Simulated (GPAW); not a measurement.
# MoI2O2 (model structure) sheet: optical absorption

A sheet has no bulk dielectric constant, so the results for MoI2O2 (model structure) are given per area. The structure is a model built here, which may or may not match a known phase. The cell given below was relaxed beforehand with the unnamed code.

Main program and level: GPAW 26.7.0; DFT, PBE, plane-wave PAW (GPAW data sets), scalar-relativistic, RPA, optical limit.

### Step 1. The starting structure

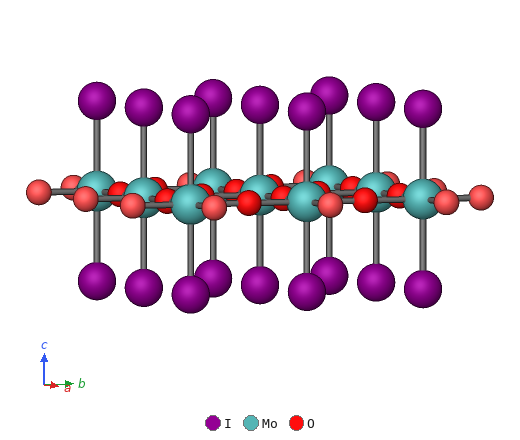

Start, viewed from the side, with the c axis up; iodine purple, molybdenum teal, oxygen red. 2×2×1 cells are drawn. Some periodic images of atoms are drawn too.

The cell holds 5 atoms: 2 I, 1 Mo and 2 O. Cell: a = 3.801 Å, b = 3.802 Å, c = 21.345 Å, α = 90.0°, β = 90.0°, γ = 90.0°. All W replaced by Mo in a single layer of WI2O2. Vacuum lies along c.

### Step 2. Ground state

The self-consistent density comes first; it also tells whether there is a gap, which decides the occupations and the need for a Drude term.

This step: DFT, PBE, plane-wave PAW (GPAW data sets), scalar-relativistic, ground state (GPAW 26.7.0).

gs.py reads:

```python
from ase import Atoms
from ase.dft.bandgap import bandgap
from gpaw import GPAW, PW, FermiDirac

atoms = Atoms(['I', 'I', 'Mo', 'O', 'O'],
              cell=[[3.80148353, 0.00000000, 0.00000000],
                    [0.00000000, 3.80157372, 0.00000000],
                    [0.00000000, 0.00000000, 21.34500075]],
              scaled_positions=[[1.00000000, 1.00000000, 0.62837344],
                                [0.00000000, 0.00000000, 0.37162656],
                                [0.00000000, 0.00000000, 0.50000000],
                                [0.50000000, 1.00000000, 0.50000000],
                                [0.00000000, 0.50000000, 0.50000000]],
              pbc=[True, True, False])
atoms.calc = GPAW(mode=PW(450), xc='PBE', kpts={'size': (6, 6, 1), 'gamma': True},
                  occupations=FermiDirac(0.05), maxiter=150, txt='gs.txt')
print('energy (eV)', atoms.get_potential_energy())
print('Fermi level (eV)', atoms.calc.get_fermi_level())
print('valence electrons', atoms.calc.get_number_of_electrons())
print('gap (eV)', bandgap(atoms.calc, output=None)[0])
print('direct gap (eV)', bandgap(atoms.calc, direct=True, output=None)[0])
atoms.calc.write('gs.gpw')
```

The run is started by

```
$ OMP_NUM_THREADS=1 python gs.py
```

nscf.py reads:

```python
from ase.dft.bandgap import bandgap
from gpaw import GPAW, FermiDirac

calc = GPAW('gs.gpw').fixed_density(kpts={'size': (18, 18, 1), 'gamma': True}, nbands=55, convergence={'bands': 49},
                                    occupations=FermiDirac(0.05), txt='nscf.txt')
print('gap (eV)', bandgap(calc, output=None)[0])
print('direct gap (eV)', bandgap(calc, direct=True, output=None)[0])
calc.write('full.gpw', mode='all')
```

df.py reads:

```python
from gpaw.response.df import DielectricFunction

df = DielectricFunction('full.gpw', frequencies={'type': 'nonlinear', 'domega0': 0.03, 'omega2': 8},
                        ecut=80,
                        eta=0.2,
                        nbands=49,
                        truncation='2D',
                        rate=0.05,
                        txt='df.txt')
for direction in ['x', 'y', 'z']:
    df.get_polarizability(xc='RPA', direction=direction, filename=f'df_{direction}.csv')
```

What does the calculation give for the strongest absorbance peak?

At this level (PBE, RPA) the MoI2O2 sheet is metallic or nearly so and absorbs 3.9 % of green light at normal incidence. In the base run the highest peak of the absorbance, the carriers’ rise at the lowest energies apart, is 15.0 % of normally incident light, at 1.32 eV (E ∥ x, up to 9 eV). The carriers' damping of 0.05 eV is typed, not computed; it shapes the response at the lowest energies.

```
strongest absorbance peak : 1.32 eV
peak absorbance           : 15.0 %
```

The run has no spin polarisation; magnetic order or correlation, untested here, could change the spectrum. Spin-orbit coupling is left out although heavy atoms are present. The sum runs over mesh points, so small or evenly spaced maxima can still be ripples of the mesh. The curves end at 9 eV, about where the summed bands run out. GPAW gives the polarisability directly, with the Coulomb interaction cut off across the sheet. In this version of GPAW the matrix elements of the optical limit are incomplete, which can lower ε − 1 by up to a tenth where first-row anions or d states rule, and shift it by more in d metals. GPAW's carrier term has the form −ωp²/(ω + i·rate)², which damps like twice the rate and fails at low energy, so the curves leave the lowest energies out.

Measured cost of the runs behind these results (GPAW, PBE, MoI2O2, 5 atoms, cutoff 450 eV), all on 1 thread of Arm Neoverse V2, shared host:

| run | k-mesh | local-field cutoff | wall time |
| --- | --- | --- | --- |
| SCF | 6×6×1 | – | 47 s |
| states at fixed density | 18×18×1 | – | 9.7 min |
| dielectric function | 18×18×1 | 80 eV | 5 min |

Each time is that of one step. Some steps read the files of earlier runs, which need not all be listed here.

[Machine, clock and banner lines and Python warnings are left out of the logs.]

[Logs are printed without paths, hosts, clocks, repeated set-up lines and the standing remarks that a program may print on its own settings, such as how far it seeks lower states.]

[Hosts, paths, dates, database ids (printed as entryN), source tags and the programs' standing remarks are cut or masked in the printed files.]
